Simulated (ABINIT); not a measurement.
**Phonons q calculation of ZnHg2 (part 1 of 2)**

ZnHg2 (3 atoms in the cell), computed with Kohn-Sham DFT of a periodic cell, LDA, HGH LDA, no spin polarisation (ABINIT 10.8.3).

The structure was made by swapping elements on the sites of another compound; it need not be a known phase.

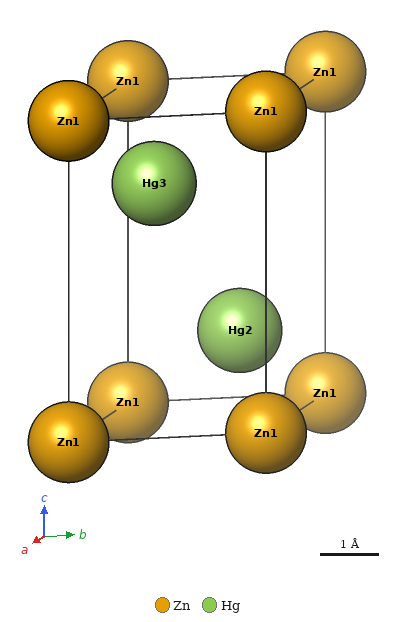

**Figure 1.** The structure (spheres-only view of the cell of the calculation, seen slightly off an axis; atoms are numbered from 1 in the order of the input). An atom can appear more than once, as a periodic image.

### The input
```
# Datasets
ndtset 2

# Pseudopotentials
pp_dirpath "./"
pseudos "Zn.hgh, Hg.hgh"

# Structure
acell 3.53535637 3.5353563607 5.73094626 Angstrom
rprim
     1.0000000000     0.0000000000     0.0000000000
    -0.4999999999     0.8660254038     0.0000000000
     0.0000000000     0.0000000000     1.0000000000
ntypat 2
znucl 30 80
natom 3
typat 1 2 2
xred
            0.0            0.0            0.0
            1/3            2/3   0.2458856700
            2/3            1/3   0.7541143300

# Plane-wave basis
ecut 15.0

# k points
ngkpt 10 10 6
nshiftk 1
shiftk 0.0 0.0 0.0

# Exchange and correlation
ixc 7

# Bands and occupations
nband 11
occopt 3
tsmear 0.2 eV

# SCF cycle
nstep 80

# Output
prteig 0
prtebands 0
prtwf 0
prtden 0
prtpot 0

# Dataset 1: ground state
kptopt1 1
tolvrs1 1.0e-15
prtwf1 1
tolwfr1 1.0e-14
nbdbuf1 4
nline1 6

# Dataset 2: atomic displacements at q = 0.5 0.0 0.0
rfphon2 1
rfatpol2 1 3
rfdir2 1 1 1
getwfk2 1
kptopt2 3
nqpt2 1
qpt2 1/2 0.0 0.0
tolvrs2 1.0e-8
```

Machine: 1 thread of Intel Xeon (Granite Rapids), 32 GiB of memory available, shared host.

Launched with:
```bash
abinit run.abi > log 2>&1
```

### The program's output
```
.Version 10.8.3 of ABINIT
 DATASET    1 : space group P-3 m 1 (#164); Bravais hP (primitive hexag.)
================================================================================
 Values of the parameters that define the memory need for DATASET  1.
     intxc =       0    ionmov =       0      iscf =       7    lmnmax =       6
     lnmax =       6     mgfft =      40  mpssoang =       3    mqgrid =    3001
     natom =       3  nloc_mem =       1    nspden =       1   nspinor =       1
    nsppol =       1      nsym =      12    n1xccc =       0    ntypat =       2
    occopt =       3   xclevel =       1
       mpw =        1174          nfft =       23040          nkpt =          72
================================================================================
================================================================================

 DATASET    2 : space group P-3 m 1 (#164); Bravais hP (primitive hexag.)
================================================================================
 Values of the parameters that define the memory need for DATASET  2 (RF).
     intxc =       0      iscf =       7    lmnmax =       6     lnmax =       6
     mgfft =      40  mpssoang =       3    mqgrid =    3001     natom =       3
  nloc_mem =       1    nspden =       1   nspinor =       1    nsppol =       1
      nsym =      12    n1xccc =       0    ntypat =       2    occopt =       3
   xclevel =       1
      nfft =       23040          nkpt =         600
================================================================================
================================================================================

--------------------------------------------------------------------------------
------------- Echo of variables that govern the present computation ------------
--------------------------------------------------------------------------------
 -outvars: echo values of preprocessed input variables --------
            acell      6.6808552968E+00  6.6808552792E+00  1.0829918874E+01 Bohr
              amu      6.53900000E+01  2.00590000E+02
             ecut      1.50000000E+01 Hartree
           getwfk1          0
           getwfk2          1
                       outvar_i_n : Printing only first  50 k-points.
              ixc           7
           jdtset        1    2
                       outvar_i_n : Printing only first  50 k-points.
           kptopt1          1
           kptopt2          3
         kptrlatt       10    0    0      0   10    0      0    0    6
          kptrlen      6.49795132E+01
            natom           3
            nband1         11
            nband2         11
           nbdbuf1          4
           nbdbuf2          2
           ndtset           2
            ngfft          24      24      40
             nkpt1         72
             nkpt2        600
            nline1          6
            nline2          4
             nqpt1          0
             nqpt2          1
            nstep          80
             nsym          12
           ntypat           2
                       prtocc : prtvol=0, do not print more k-points.
                       prtocc : prtvol=0, do not print more k-points.
           occopt           3
        optdriver1          0
        optdriver2          1
           prtden           0
        prtebands           0
           prteig           0
            prtwf1          1
            prtwf2          0
              qpt1     0.00000000E+00  0.00000000E+00  0.00000000E+00
              qpt2     5.00000000E-01  0.00000000E+00  0.00000000E+00
           rfphon1          0
           rfphon2          1
            rprim      1.0000000000E+00  0.0000000000E+00  0.0000000000E+00
                      -4.9999999990E-01  8.6602540380E-01  0.0000000000E+00
                       0.0000000000E+00  0.0000000000E+00  1.0000000000E+00
          spgroup         164
           tolvrs1     1.00000000E-15
           tolvrs2     1.00000000E-08
           tolwfr1     1.00000000E-14
           tolwfr2     0.00000000E+00
           tsmear      7.34986444E-03 Hartree
            typat      1  2  2
                       outvars : Printing only first  50 k-points.
           xangst      0.0000000000E+00  0.0000000000E+00  0.0000000000E+00
                       3.3356908553E-09  2.0411389466E+00  1.4091575609E+00
                       1.7676781867E+00  1.0205694733E+00  4.3217886991E+00
            xcart      0.0000000000E+00  0.0000000000E+00  0.0000000000E+00
                       6.3035421571E-09  3.8571935939E+00  2.6629218583E+00
                       3.3404276515E+00  1.9285967970E+00  8.1669970154E+00
             xred      0.0000000000E+00  0.0000000000E+00  0.0000000000E+00
                       3.3333333333E-01  6.6666666667E-01  2.4588567000E-01
                       6.6666666667E-01  3.3333333333E-01  7.5411433000E-01
            znucl       30.00000   80.00000

================================================================================

 chkinp: Checking input parameters for consistency, jdtset=   1.

 chkinp: Checking input parameters for consistency, jdtset=   2.

================================================================================
== DATASET  1 ==================================================================

--- !DatasetInfo
iteration_state: {dtset: 1, }
dimensions: {natom: 3, nkpt: 72, mband: 11, nsppol: 1, nspinor: 1, nspden: 1, mpw: 1174, }
cutoff_energies: {ecut:  15.0, pawecutdg:  -1.0, }
electrons: {nelect:   6.00000000E+00, charge:   0.00000000E+00, occopt:   3.00000000E+00, tsmear:   7.34986444E-03, }
meta: {optdriver: 0, ionmov: 0, optcell: 0, iscf: 7, paral_kgb: 0, }
...

 Exchange-correlation functional for the present dataset will be:
  LDA: Perdew-Wang 92 LSD fit to Ceperley-Alder data - ixc=7
  J.P.Perdew and Y.Wang, PRB 45, 13244 (1992)

 Real(R)+Recip(G) space primitive vectors, cartesian coordinates (Bohr,Bohr^-1):
 R(1)=  6.6808553  0.0000000  0.0000000  G(1)=  0.1496814  0.0864186  0.0000000
 R(2)= -3.3404276  5.7857904  0.0000000  G(2)=  0.0000000  0.1728372  0.0000000
 R(3)=  0.0000000  0.0000000 10.8299189  G(3)=  0.0000000  0.0000000  0.0923368
 Unit cell volume ucvol=  4.1861999E+02 bohr^3
 Angles (23,13,12)=  9.00000000E+01  9.00000000E+01  1.20000000E+02 degrees

 getcut: wavevector=  0.0000  0.0000  0.0000  ngfft=  24  24  40
         ecut(hartree)=     15.000   => boxcut(ratio)=   2.06048

--- Pseudopotential description ------------------------------------------------
- pspini: atom type   1  psp file is ./Zn.hgh
  30.00000   2.00000     10605                znucl, zion, pspdat
    3    1    2    0      2001   0.00000      pspcod,pspxc,lmax,lloc,mmax,r2well

 pspatm : COMMENT -
  the projectors are not normalized,
  so that the KB energies are not consistent with
  definition in PRB44, 8503 (1991).
  However, this does not influence the results obtained hereafter.

- pspini: atom type   2  psp file is ./Hg.hgh
  80.00000   2.00000     10605                znucl, zion, pspdat
    3    1    2    0      2001   0.00000      pspcod,pspxc,lmax,lloc,mmax,r2well

 pspatm : COMMENT -
  the projectors are not normalized,
  so that the KB energies are not consistent with
  definition in PRB44, 8503 (1991).
  However, this does not influence the results obtained hereafter.

  -7.70501800E+01                                ecore*ucvol(ha*bohr**3)
--------------------------------------------------------------------------------

================================================================================

--- !BeginCycle
iteration_state: {dtset: 1, }
solver: {iscf: 7, nstep: 80, nline: 6, wfoptalg: 0, }
tolerances: {tolwfr: 1.00E-14, tolvrs: 1.00E-15, }
...

     iter   Etot(hartree)      deltaE(h)  residm     vres2
 ETOT  1  -3.4060220374166    -3.406E+00 4.014E-03 5.338E+01
 ETOT  2  -3.4188161797284    -1.279E-02 2.813E-06 3.476E+00
 ETOT  3  -3.4194228700385    -6.067E-04 3.811E-05 1.740E-02
 ETOT  4  -3.4194278578580    -4.988E-06 1.987E-07 1.783E-03
 ETOT  5  -3.4194281872314    -3.294E-07 3.019E-08 1.244E-05
 ETOT  6  -3.4194281893352    -2.104E-09 2.335E-10 4.873E-07
 ETOT  7  -3.4194281894160    -8.079E-11 8.705E-12 4.685E-09
 ETOT  8  -3.4194281894168    -8.473E-13 8.531E-14 7.484E-11
 ETOT  9  -3.4194281894168    -1.643E-14 9.757E-15 1.387E-12
 ETOT 10  -3.4194281894168    -1.332E-15 9.959E-15 1.929E-14
 ETOT 11  -3.4194281894168    -1.199E-14 9.968E-15 5.489E-16

 At SCF step   11  max residual=  9.97E-15 < tolwfr=  1.00E-14 AND vres2   =  5.49E-16 < tolvrs=  1.00E-15 =>converged.

 Cartesian components of stress tensor (hartree/bohr^3)
  sigma(1 1)=  4.56908209E-04  sigma(3 2)=  0.00000000E+00
  sigma(2 2)=  4.56908209E-04  sigma(3 1)=  0.00000000E+00
  sigma(3 3)=  4.13597955E-04  sigma(2 1)= -2.81597911E-14

--- !ResultsGS
iteration_state: {dtset: 1, }
comment   : Summary of ground state results
lattice_vectors:
- [  6.6808553,   0.0000000,   0.0000000, ]
- [ -3.3404276,   5.7857904,   0.0000000, ]
- [  0.0000000,   0.0000000,  10.8299189, ]
lattice_lengths: [   6.68086,    6.68086,   10.82992, ]
lattice_angles: [ 90.000,  90.000, 120.000, ] # degrees, (23, 13, 12)
lattice_volume:   4.1861999E+02
convergence: {deltae: -1.199E-14, res2:  5.489E-16, residm:  9.968E-15, diffor: null, }
etotal    :  -3.41942819E+00
entropy   :   0.00000000E+00
fermie    :   8.65376120E-02
cartesian_stress_tensor: # hartree/bohr^3
- [  4.56908209E-04,  -2.81597911E-14,   0.00000000E+00, ]
- [ -2.81597911E-14,   4.56908209E-04,   0.00000000E+00, ]
- [  0.00000000E+00,   0.00000000E+00,   4.13597955E-04, ]
pressure_GPa:  -1.3018E+01
xred      :
- [  0.0000E+00,   0.0000E+00,   0.0000E+00, Zn]
- [  3.3333E-01,   6.6667E-01,   2.4589E-01, Hg]
- [  6.6667E-01,   3.3333E-01,   7.5411E-01, Hg]
cartesian_forces: # hartree/bohr
- [ -0.00000000E+00,  -0.00000000E+00,  -0.00000000E+00, ]
- [ -2.57944959E-27,   4.21541378E-36,   2.16513705E-03, ]
- [  2.57944959E-27,  -4.21541378E-36,  -2.16513705E-03, ]
force_length_stats: {min:   0.00000000E+00, max:   2.16513705E-03, mean:   1.44342470E-03, }
...

 Integrated electronic density in atomic spheres:
 ------------------------------------------------
 Atom  Sphere_radius  Integrated_density
    1        2.00000          0.69154737
    2        2.00000          0.48237931
    3        2.00000          0.48237931
================================================================================

 ----iterations are completed or convergence reached----

 Mean square residual over all n,k,spin=   25.591E-16; max=  99.683E-16
 reduced coordinates (array xred) for    3 atoms
       0.000000000000      0.000000000000      0.000000000000
       0.333333333333      0.666666666667      0.245885670000
       0.666666666667      0.333333333333      0.754114330000
 rms dE/dt=  1.1054E-02; max dE/dt=  2.3448E-02; dE/dt below (all hartree)
    1       0.000000000000      0.000000000000      0.000000000000
    2       0.000000000000     -0.000000000000     -0.023448258628
    3      -0.000000000000      0.000000000000      0.023448258628

 cartesian coordinates (angstrom) at end:
    1      0.00000000000000     0.00000000000000     0.00000000000000
    2      0.00000000333569     2.04113894656808     1.40915756087409
    3      1.76767818666785     1.02056947328404     4.32178869912591

 cartesian forces (hartree/bohr) at end:
    1     -0.00000000000000    -0.00000000000000    -0.00000000000000
    2     -0.00000000000000     0.00000000000000     0.00216513705242
    3      0.00000000000000    -0.00000000000000    -0.00216513705242
 frms,max,avg= 1.0206554E-03 2.1651371E-03   0.000E+00  0.000E+00  0.000E+00 h/b

 cartesian forces (eV/Angstrom) at end:
    1     -0.00000000000000    -0.00000000000000    -0.00000000000000
    2     -0.00000000000000     0.00000000000000     0.11133582368029
    3      0.00000000000000    -0.00000000000000    -0.11133582368029
 frms,max,avg= 5.2484211E-02 1.1133582E-01   0.000E+00  0.000E+00  0.000E+00 e/A
 length scales=  6.680855296784  6.680855279209 10.829918873695 bohr
              =  3.535356370000  3.535356360700  5.730946260000 angstroms
 Fermi (or HOMO) energy (hartree) =   0.08654   Average Vxc (hartree)=  -0.27899
 Eigenvalues (hartree) for nkpt=  72  k points:
 kpt#   1, nband= 11, wtk=  0.00167, kpt=  0.0000  0.0000  0.0000 (reduced coord)
  -0.27725   -0.07862   -0.00880    0.36923    0.36923    0.41644    0.41644    0.46981
   0.48279    0.48930    0.53823
      occupation numbers for kpt#   1
   2.00000    2.00000    2.00000    0.00000    0.00000    0.00000    0.00000    0.00000
   0.00000    0.00000    0.00000
 prteigrs : prtvol=0 or 1, do not print more k-points.

--- !EnergyTerms
iteration_state     : {dtset: 1, }
comment             : Components of total free energy in Hartree
kinetic             :  1.40212580971752E+00
hartree             :  1.86573563664691E-01
xc                  : -1.36730740615453E+00
Ewald energy        : -3.06246458064589E+00
psp_core            : -1.84057573810138E-01
local_psp           : -2.38243646095494E-01
non_local_psp       : -1.51283265207996E-01
internal            : -3.41465709853183E+00
'-kT*entropy'       : -4.77109088501463E-03
total_energy        : -3.41942818941684E+00
total_energy_eV     : -9.30473812026172E+01
band_energy         : -3.94529336598652E-01
...

 Cartesian components of stress tensor (hartree/bohr^3)
  sigma(1 1)=  4.56908209E-04  sigma(3 2)=  0.00000000E+00
  sigma(2 2)=  4.56908209E-04  sigma(3 1)=  0.00000000E+00
  sigma(3 3)=  4.13597955E-04  sigma(2 1)= -2.81597911E-14

-Cartesian components of stress tensor (GPa)         [Pressure= -1.3018E+01 GPa]
- sigma(1 1)=  1.34427036E+01  sigma(3 2)=  0.00000000E+00
- sigma(2 2)=  1.34427036E+01  sigma(3 1)=  0.00000000E+00
- sigma(3 3)=  1.21684719E+01  sigma(2 1)= -8.28489657E-10

================================================================================
== DATASET  2 ==================================================================

--- !DatasetInfo
iteration_state: {dtset: 2, }
dimensions: {natom: 3, nkpt: 600, mband: 11, nsppol: 1, nspinor: 1, nspden: 1, mpw: 1182, }
cutoff_energies: {ecut:  15.0, pawecutdg:  -1.0, }
electrons: {nelect:   6.00000000E+00, charge:   0.00000000E+00, occopt:   3.00000000E+00, tsmear:   7.34986444E-03, }
meta: {optdriver: 1, rfphon: 1, }
...

 mkfilename : getwfk/=0, take file _WFK from output of DATASET   1.

 Exchange-correlation functional for the present dataset will be:
  LDA: Perdew-Wang 92 LSD fit to Ceperley-Alder data - ixc=7
  J.P.Perdew and Y.Wang, PRB 45, 13244 (1992)

 Real(R)+Recip(G) space primitive vectors, cartesian coordinates (Bohr,Bohr^-1):
 R(1)=  6.6808553  0.0000000  0.0000000  G(1)=  0.1496814  0.0864186  0.0000000
 R(2)= -3.3404276  5.7857904  0.0000000  G(2)=  0.0000000  0.1728372  0.0000000
 R(3)=  0.0000000  0.0000000 10.8299189  G(3)=  0.0000000  0.0000000  0.0923368
 Unit cell volume ucvol=  4.1861999E+02 bohr^3
 Angles (23,13,12)=  9.00000000E+01  9.00000000E+01  1.20000000E+02 degrees
 setup1 : take into account q-point for computing boxcut.

 getcut: wavevector=  0.5000  0.0000  0.0000  ngfft=  24  24  40
         ecut(hartree)=     15.000   => boxcut(ratio)=   1.97525

--- Pseudopotential description ------------------------------------------------
- pspini: atom type   1  psp file is ./Zn.hgh
  30.00000   2.00000     10605                znucl, zion, pspdat
    3    1    2    0      2001   0.00000      pspcod,pspxc,lmax,lloc,mmax,r2well

 pspatm : COMMENT -
  the projectors are not normalized,
  so that the KB energies are not consistent with
  definition in PRB44, 8503 (1991).
  However, this does not influence the results obtained hereafter.

- pspini: atom type   2  psp file is ./Hg.hgh
  80.00000   2.00000     10605                znucl, zion, pspdat
    3    1    2    0      2001   0.00000      pspcod,pspxc,lmax,lloc,mmax,r2well

 pspatm : COMMENT -
  the projectors are not normalized,
  so that the KB energies are not consistent with
  definition in PRB44, 8503 (1991).
  However, this does not influence the results obtained hereafter.

--------------------------------------------------------------------------------

 ==>  initialize data related to q vector <==
```

Time and hardware: the ABINIT run behind this took 8.3 min of wall time on one thread of Intel Xeon 6975P-C (Granite Rapids). The machine was shared, so the time is rough.
